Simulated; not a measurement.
## C$_{10}$H$_{23}$P: single-point calculation

System: C$_{10}$H$_{23}$P, multiplicity 7.
Method: UKS rPW86-PBE-rvv10/6-31G.

Some settings of this run were made unusual or wrong on purpose. The geometry comes from this level: PBE0-D4/def2-TZVP.

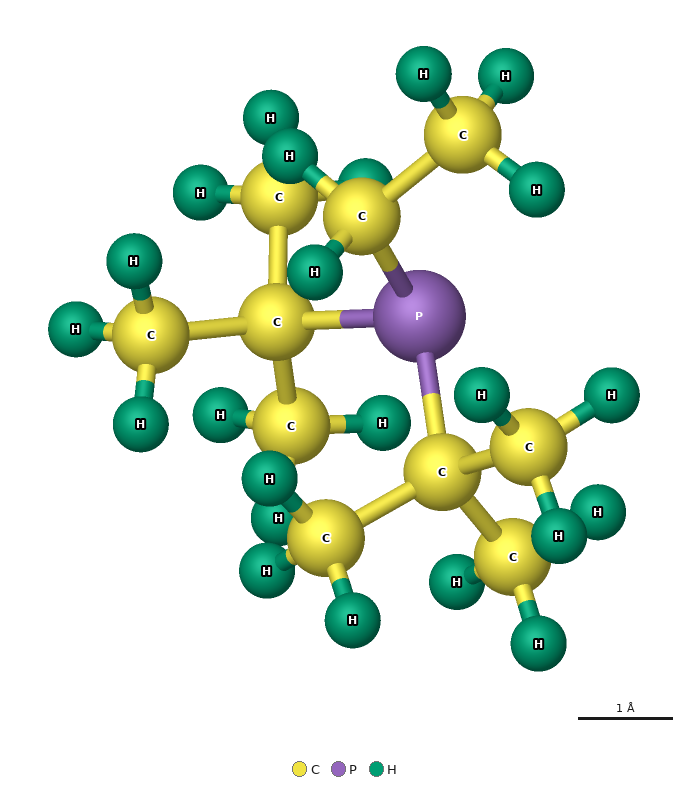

Fig. 1: The input geometry (ball-and-stick view, seen at a tilt). Bond lengths as drawn: C–C 1.52 to 1.53 Å, C–H 1.09 to 1.10 Å and C–P 1.86 to 1.89 Å.

## Input
```yaml
crystal:
  periodic: [false, false, false]
  atoms:
    - {symbol: C, position_ang: [-1.530009, -1.201236, -2.545513]}
    - {symbol: C, position_ang: [-0.872637, -0.089503, -1.739037]}
    - {symbol: P, position_ang: [-0.631064, -0.520823, 0.050154]}
    - {symbol: C, position_ang: [-0.844952, 1.177401, 0.851312]}
    - {symbol: C, position_ang: [-2.363086, 1.378278, 0.889485]}
    - {symbol: C, position_ang: [-0.342051, 1.130359, 2.290982]}
    - {symbol: C, position_ang: [-0.213940, 2.366281, 0.132895]}
    - {symbol: C, position_ang: [1.185737, -1.032419, 0.115096]}
    - {symbol: C, position_ang: [1.341884, -2.135631, -0.933053]}
    - {symbol: C, position_ang: [2.217583, 0.052488, -0.161176]}
    - {symbol: C, position_ang: [1.449477, -1.660779, 1.483804]}
    - {symbol: H, position_ang: [-2.493233, -1.475332, -2.109453]}
    - {symbol: H, position_ang: [-0.920320, -2.105442, -2.574081]}
    - {symbol: H, position_ang: [-1.703002, -0.884780, -3.578061]}
    - {symbol: H, position_ang: [0.070884, 0.224006, -2.197360]}
    - {symbol: H, position_ang: [-1.523290, 0.787997, -1.760948]}
    - {symbol: H, position_ang: [-2.595414, 2.333919, 1.371896]}
    - {symbol: H, position_ang: [-2.802445, 1.401818, -0.111284]}
    - {symbol: H, position_ang: [-2.854319, 0.580840, 1.451206]}
    - {symbol: H, position_ang: [-0.725748, 0.256027, 2.823395]}
    - {symbol: H, position_ang: [-0.680774, 2.023679, 2.826785]}
    - {symbol: H, position_ang: [0.747900, 1.113621, 2.343404]}
    - {symbol: H, position_ang: [-0.486155, 3.290659, 0.655340]}
    - {symbol: H, position_ang: [0.873395, 2.311584, 0.110927]}
    - {symbol: H, position_ang: [-0.566879, 2.463010, -0.895462]}
    - {symbol: H, position_ang: [2.326667, -2.601511, -0.821940]}
    - {symbol: H, position_ang: [1.274402, -1.748405, -1.951483]}
    - {symbol: H, position_ang: [0.587205, -2.917378, -0.810405]}
    - {symbol: H, position_ang: [2.252937, 0.795295, 0.637041]}
    - {symbol: H, position_ang: [3.214900, -0.397336, -0.229401]}
    - {symbol: H, position_ang: [2.028765, 0.571463, -1.104026]}
    - {symbol: H, position_ang: [2.456904, -2.091099, 1.502249]}
    - {symbol: H, position_ang: [1.385692, -0.936195, 2.295590]}
    - {symbol: H, position_ang: [0.735008, -2.460855, 1.691113]}
basis:
  gaussian: {orbitals: 6-31G, fitting: {mean_field: cc-pVTZ-jkfit}, nuclear_model: gaussian}
magnetization: {spin_polarized: true, initial_magnetization: 6}
hamiltonian: {xc: {name: rPW86-PBE}, dispersion: rvv10}
scf: {lower_state_search: full}
```

Hardware: 11 CPU threads, shared host.

Run as:
```bash
dft run in.yaml --threads 11 --pin off --events-out ev --progress --plain --max-ram 174080MiB --backend cpu
```

## Log
```
Functional definition: rPW86-PBE+rVV10
  name "rPW86-PBE+rVV10"
  cite "Murray, Lee & Langreth, J. Chem. Theory Comput. 5, 2754 (2009) doi:10.1021/ct900365q"
  cite "Perdew, Burke & Ernzerhof, Phys. Rev. Lett. 77, 3865 (1996) doi:10.1103/PhysRevLett.77.3865"
  cite "Vydrov & Van Voorhis, J. Chem. Phys. 133, 244103 (2010) doi:10.1063/1.3521275"
  cite "Sabatini, Gorni & de Gironcoli, Phys. Rev. B 87, 041108(R) (2013) doi:10.1103/PhysRevB.87.041108"
  parent "pbe"
  exchange = rpw86_x
  correlation = pbe_c + rvv10(6.3, 0.0093)
1601 factors; integrals over basis functions are off by at most 1.1e-3 eV
mean field evaluation 1: about -20008.1198 eV, gradient 7.3e1 eV
mean field evaluation 2: about -20008.1075 eV, gradient 7.3e1 eV
mean field evaluation 4: about -20018.0522 eV, gradient 4.6e1 eV
mean field evaluation 8: about -20035.1856 eV, gradient 5.6e0 eV
mean field evaluation 16: about -20035.4425 eV, gradient 1.9e-2 eV
mean field evaluation 32: about -20034.5717 eV, gradient 8.6e0 eV
mean field evaluation 64: about -20035.4163 eV, gradient 1.2e0 eV
mean field evaluation 96: about -20035.0623 eV, gradient 1.5e0 eV
mean field evaluation 128: about -20005.6780 eV, gradient 6.7e1 eV
mean field evaluation 160: about -19772.3535 eV, gradient 2.0e2 eV
mean field evaluation 192: about -20035.4425 eV, gradient 9.0e-6 eV
mean field evaluation 224: about -19791.2840 eV, gradient 1.9e2 eV
mean field evaluation 256: about -19381.8859 eV, gradient 2.4e2 eV
mean field -20035.44254254 eV, -736.2889329275 hartree, gradient 6.7e-6 eV, S^2 12.003446; 14 other end points of the search recorded, 0 dependent functions left out
reference -20035.44267266 eV, -736.2889377093 hartree; 52, 46 occupied and 97, 103 virtual orbitals, 1601 factors
Total energy: -20035.44267266 eV, -736.2889377093 hartree
```

## Outcome

- outcome: converged
- total energy: −20035.4427 eV
- ⟨S²⟩: 12.003
- SCF solution under orbital rotations: stable
- wall time: 35 s (CPU time 5.7 min)
- peak memory: 2 GiB

The input was spoiled on purpose: spin. The run converged all the same; its numbers are those of the faulty input and shouldn't be used.

Hardware: 11 threads of AMD EPYC 7R13. The machine was shared with other jobs. The program was a development build.
